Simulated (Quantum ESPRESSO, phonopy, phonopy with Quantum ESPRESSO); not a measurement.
# BeS (F-43m): phonons against volume, part 8 of 8

Wanted: mode Grüneisen parameters of BeS and a free-energy fit over volumes.

Experimental results on record:
- heat capacity C_P per formula unit 34.2 J/mol/K and bulk modulus 105 GPa near room temperature (given in “High-Throughput Prediction of Finite-Temperature Properties using the Quasi-Harmonic Approximation”, 2016, arXiv:1603.06924)

Quantum ESPRESSO 7.5; DFT LDA, scalar-relativistic, plane waves, GBRV ultrasoft pseudopotentials.

So far. Step 25 (Ground state at this cell, V/V0 1.05): The run ends at a pressure of -4.55 GPa. Step 26 (Born charges and dielectric tensor): The Born charges sum to zero within 0.0064 e; the rest is removed before use. Acoustic frequencies in this log differ from zero by the error of the sum rule, which ph.x does not impose.

The database entry behind the starting cell differs from later determinations by our own check (0.1 to 0.3 % short, probably kX units), so it need not match the best structure at ambient conditions.

## (27) Forces on a displaced cell

One atom (for the harmonic constants) or a pair of atoms (for the cubic ones) is moved by a few hundredths of an ångström; the forces on all atoms give a column of force constants. The threshold is tight because the forces are small.

System of this step: BeS. The structure is monoclinic, space group Cm (No. 8). The conventional cell has a = 11.942 Å, b = 6.895 Å, c = 6.895 Å, α = 90.00°, β = 125.26°, γ = 90.00°. Nearest to Be lie 4 S at 2.09 to 2.13 Å. Nearest to Be lie 4 S at 2.11 Å. Be has 4 S at 2.11 Å nearest. Be has 4 S at 2.11 Å nearest. Farther neighbours and most contacts between anions are not listed.

File disp-00001.in:

```
 &control
    calculation='scf',
    prefix='x',
    outdir='./tmp',
    pseudo_dir='./pseudo',
    tprnfor=.true.,
    disk_io='none',
 /
 &system
    ibrav=0,
    nat=16,
    ntyp=2,
    ecutwfc=45.0,
    ecutrho=270.0,
    occupations='fixed',
    nbnd=42,
 /
 &electrons
    conv_thr=1.0d-11,
    mixing_beta=0.7,
    electron_maxstep=100,
 /
ATOMIC_SPECIES
 Be      9.0122  Be.upf
 S      32.0600  S.upf
CELL_PARAMETERS angstrom
     0.000000000    4.875389126    4.875389126
     4.875389126    0.000000000    4.875389126
     4.875389126    4.875389126    0.000000000
ATOMIC_POSITIONS crystal
 Be     0.002900719   0.000000000   0.000000000
 Be     0.500000000   0.000000000   0.000000000
 Be     0.000000000   0.500000000   0.000000000
 Be     0.500000000   0.500000000   0.000000000
 Be     0.000000000   0.000000000   0.500000000
 Be     0.500000000   0.000000000   0.500000000
 Be     0.000000000   0.500000000   0.500000000
 Be     0.500000000   0.500000000   0.500000000
 S      0.125000000   0.125000000   0.125000000
 S      0.625000000   0.125000000   0.125000000
 S      0.125000000   0.625000000   0.125000000
 S      0.625000000   0.625000000   0.125000000
 S      0.125000000   0.125000000   0.625000000
 S      0.625000000   0.125000000   0.625000000
 S      0.125000000   0.625000000   0.625000000
 S      0.625000000   0.625000000   0.625000000
K_POINTS automatic
 3 3 3 0 0 0
```

Started as:

```
> OMP_NUM_THREADS=1 mpirun -n 4 pw.x -nk 4 -in disp-00001.in > disp-00001.out
```

The program printed:

```text
[banner, memory and clock lines left out]
Program PWSCF v.7.5

     Message from routine setup:
     using ibrav=0 with symmetry is DISCOURAGED, use correct ibrav instead

     G-vector sticks info

     bravais-lattice index     =            0
     lattice parameter (alat)  =      13.0294  a.u.
     unit-cell volume          =    1564.0637 (a.u.)^3
     number of atoms/cell      =           16
     number of atomic types    =            2
     number of electrons       =        80.00
[...]
atom    1 type  1   force =    -0.00020722   -0.00494574   -0.00494574
     atom    2 type  1   force =     0.00000363    0.00077518    0.00077518
     atom    3 type  1   force =     0.00037384   -0.00053918    0.00040345
[...]
atom   15 type  2   force =    -0.00001808   -0.00000749   -0.00000749
     atom   16 type  2   force =     0.00001773   -0.00000730   -0.00000730

     Total force =     0.008285     Total SCF correction =     0.000001
     Message from routine punch:
     Nothing written, as per user request (disk_io='none')
[key lines of the parts left out:]
!    total energy              =    -417.98683834 Ry
convergence has been achieved in  18 iterations
```

The job ended after 82 s (4 MPI ranks of Arm Neoverse V1, shared host).

## (28) Phonons, V/V0 1.05

This step: DFT LDA, scalar-relativistic, plane waves, GBRV ultrasoft pseudopotentials (phonopy with Quantum ESPRESSO 4.10.0 / 7.5).

The job ended after 86 s (8 threads).

No mode is imaginary beyond numerical noise along the path. The highest zone-centre mode (no LO–TO term) moved by -6.8 % for a volume change of +5.0 %.

The time given is that of the 2 pw.x runs on displaced cells behind this step.

## (29) How the modes move with volume

This step: DFT LDA, scalar-relativistic, plane waves, GBRV ultrasoft pseudopotentials (phonopy 4.10.0).

Numbers from this step:

```
share of modes with a negative Grüneisen parameter : 0.206
```

Mean Grüneisen, by row:

```
T (K)  heat-capacity-weighted mean  root mean square
   50                       -0.062             0.329
  100                        0.142              0.53
  200                        0.538             0.889
  300                        0.703             1.011
  500                        0.803             1.078
  800                        0.839             1.101
```

The mean mode Grueneisen parameter by wavenumber:

```
wavenumber (cm⁻¹)  mean mode Grueneisen parameter
               11                               -
               57                         0.00487
               80                          -0.131
              125                         -0.0893
              170                           -0.14
              216                         -0.0158
              239                           0.158
              284                           0.395
              330                           0.984
              352                            1.01
              398                               -
              443                               -
              466                               -
              511                               -
              557                            1.71
              602                             1.4
              625                            1.25
              670                            1.01
```

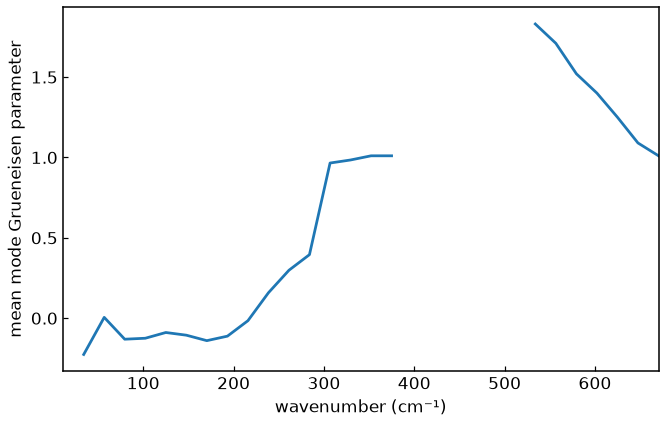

Mean mode Grueneisen parameter, plotted against wavenumber.

Volume series, by row:

```
 V/V0  V (Å³/atom)  pressure (GPa)  E - E0 (meV/atom)  gap (eV)  zero-point energy (meV/atom)  lowest on the path (cm⁻¹)  highest at Gamma without the LO-TO term (cm⁻¹)
 0.97        13.38           3.282              4.222     2.753                         80.32                          0                                           619.9
0.985        13.59           1.577              1.048     2.789                         78.95                          0                                           606.8
    1         13.8          -0.011                  0     2.824                         77.61                          0                                           593.9
1.015           14          -1.488              0.929     2.857                         76.31                          0                                           581.4
 1.03        14.21          -2.864                3.7     2.889                         75.02                          0                                           569.2
 1.05        14.49          -4.551              10.03     2.929                         73.34                          0                                           553.3
```

Table of optical frequency at Gamma without the LO-TO term, mode 4 by V/V0:

```
  V/V0  optical frequency at Gamma without the LO-TO term, mode 4 (cm⁻¹)
0.9700                                                               620
0.9850                                                               607
1.0000                                                               594
1.0150                                                               581
1.0300                                                               569
1.0500                                                               553
```

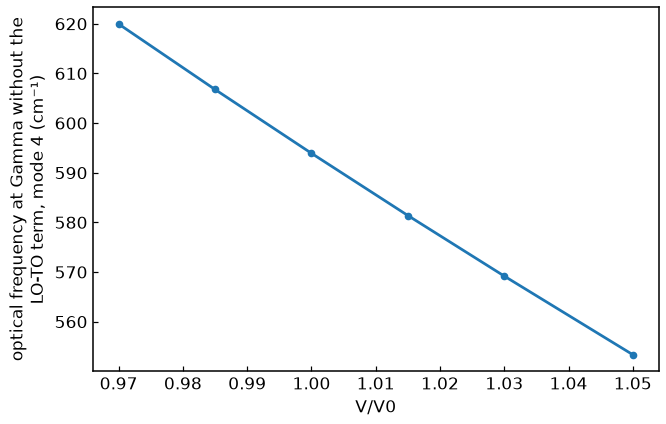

Optical frequency at Gamma without the LO-TO term, mode 4 against V/V0.

Grüneisen at points, by row:

```
point  branch  frequency (cm⁻¹)  mode Grüneisen parameter
    Γ       4             593.9                      1.42
    Γ       6             681.1                      0.97
    X       1               229                     -0.29
    X       3             377.2                      1.08
    X       4             542.1                      1.85
    X       6             675.1                      0.97
    U       1             212.2                      -0.3
    U       2             287.8                       0.1
    U       3             352.7                      1.11
    U       4             554.1                      1.76
    U       5             564.5                      1.56
    U       6             639.1                      1.18
    K       1             212.2                      -0.3
    K       2             287.8                       0.1
    K       3             352.7                      1.11
    K       4             554.1                      1.76
    K       5             564.5                      1.56
    K       6             639.1                      1.18
    L       1             161.7                     -0.33
    L       3             374.5                      0.95
    L       4             576.5                      1.59
    L       6             630.9                      1.11
    W       1             262.1                      0.07
    W       2             265.2                     -0.05
    W       3             346.4                      1.15
    W       4             547.7                      1.83
    W       5             590.8                      1.22
    W       6             617.2                      1.42
```

## (30) Free-energy fit

This step gave:

```
volume expansion coefficient at 300 K : 15.74 1e-6/K
isothermal bulk modulus at 300 K      : 97.99 GPa
C_P at 300 K                          : 17.90 J/mol-atom/K
Grüneisen parameter at 300 K          : 0.727
```

The energy (each curve on its own zero) by volume; values in meV/atom:

```
volume (Å³/atom)  static  F at 0 K  F at 300 K  F at 900 K
          13.382    4.22      7.62        8.16        12.4
          13.589    1.05      3.07        3.42        6.06
          13.796       0      0.69        0.83        1.82
          14.003    0.93      0.31        0.23       -0.47
          14.210     3.7      1.79        1.48       -0.94
          14.486    10.0      6.45        5.81        1.04
```

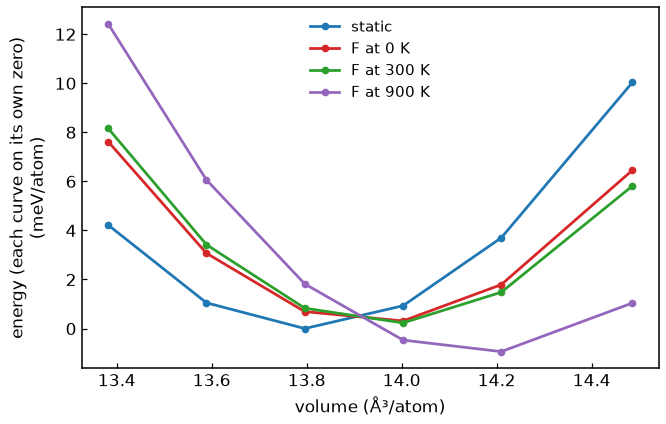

Energy (each curve on its own zero), plotted against volume.

Phonopy-qha, vinet fit of F(V) at each temperature; no electronic free energy. Qha vinet, by row:

```
T (K)  fitted volume (Å³/atom)  alpha_V (1e-6/K)  B_T (GPa)  C_P (J/mol-atom/K)  Grueneisen
  100                    13.94              1.27      99.39               5.594      0.1878
  150                    13.94              4.69      99.21                9.64      0.4043
  200                    13.95              8.91      98.88               13.11      0.5645
  250                    13.95             12.71      98.47               15.85      0.6648
  300                    13.96             15.74      97.99                17.9      0.7271
  350                    13.98             18.08      97.47               19.42      0.7676
  400                    13.99             19.89      96.93               20.55      0.7952
  450                       14              21.3      96.37               21.41       0.815
  500                    14.02             22.44       95.8               22.08      0.8298
  550                    14.04             23.38      95.22               22.61      0.8413
  600                    14.05             24.16      94.63               23.03      0.8505
  650                    14.07             24.83      94.04               23.38      0.8582
  700                    14.09             25.42      93.44               23.66      0.8647
  750                     14.1             25.95      92.83               23.91      0.8703
  800                    14.12             26.42      92.22               24.12      0.8754
  850                    14.14             26.86      91.61                24.3      0.8799
```

Table of volume expansion coefficient, phonopy-qha, Vinet by temperature:

```
temperature (K)  volume expansion coefficient, phonopy-qha, Vinet (1e-6/K)
             75                                                       0.35
            125                                                       2.77
            200                                                       8.91
            250                                                       12.7
            325                                                       17.0
            375                                                       19.0
            450                                                       21.3
            500                                                       22.4
            575                                                       23.8
            625                                                       24.5
            700                                                       25.4
            750                                                       25.9
            825                                                       26.6
            875                                                       27.1
```

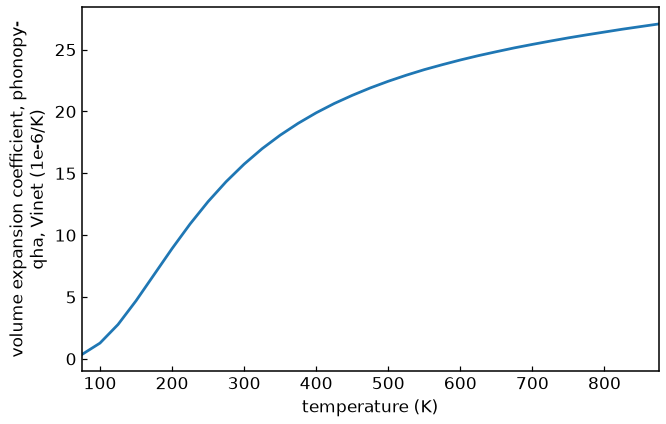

Volume expansion coefficient, phonopy-qha, Vinet, plotted against temperature.

The fit gives a volume expansion of 15.7 × 10⁻⁶/K at 300 K.

## (31) Results

| Item | Value |
| --- | --- |
| volume expansion coefficient at 300 K | 15.74 1e-6/K |
| isothermal bulk modulus at 300 K | 97.99 GPa |
| C_P at 300 K | 17.90 J/mol-atom/K |
| Grüneisen parameter at 300 K | 0.727 |
| mean mode Grüneisen parameter at 300 K | 0.703 |

What this shows: Near room temperature BeS expands by 15.7 × 10⁻⁶/K in volume by LDA, with C_P = 17.9 J/(mol K) per mole of atoms and B_T = 98.0 GPa. The q-mesh is coarse, and the expansion can converge slowly with it. C_P at room temperature is 72 % of the classical 3R an atom, so the stiffest modes are still partly frozen out. A measured bulk modulus near room temperature is 105 GPa (arXiv:1603.06924); the calculated 98.0 GPa differs by -7 %. The table does not say whether its value is isothermal or adiabatic. A measured heat capacity per formula unit near room temperature is 34.2 J/mol/K (arXiv:1603.06924); the calculated 35.8 J/mol/K differs by +5 %. The heat-capacity-weighted Grüneisen parameter goes from -0.062 at 50 K to 0.839 at 800 K; 21 % of the modes stiffen on expansion. Weighting γ by the density of states and each mode's heat capacity at 300 K, the lowest third of the frequency range (cuts at 230 and 460 cm⁻¹) pulls the cell inward, while the rest pushes it outward. Among the labelled points γ is largest for branch 4 at X (542 cm⁻¹, 1.9) and most negative for branch 1 at L (162 cm⁻¹, -0.33). The supercell is small: only its own wavevectors are exact, and branches between them are interpolated and can be misplaced.

[Logs are printed without paths, hosts, clocks, repeated set-up lines and the standing remarks that a program may print on its own settings, such as how far it seeks lower states.]

[Hosts, paths, dates, database ids (printed as entryN), source tags and the programs' standing remarks are cut or masked in the printed files.]

[A step with changed settings may run another functional than the one named; its input shows which.]

[Of the runs on displaced cells, only some may be shown.]
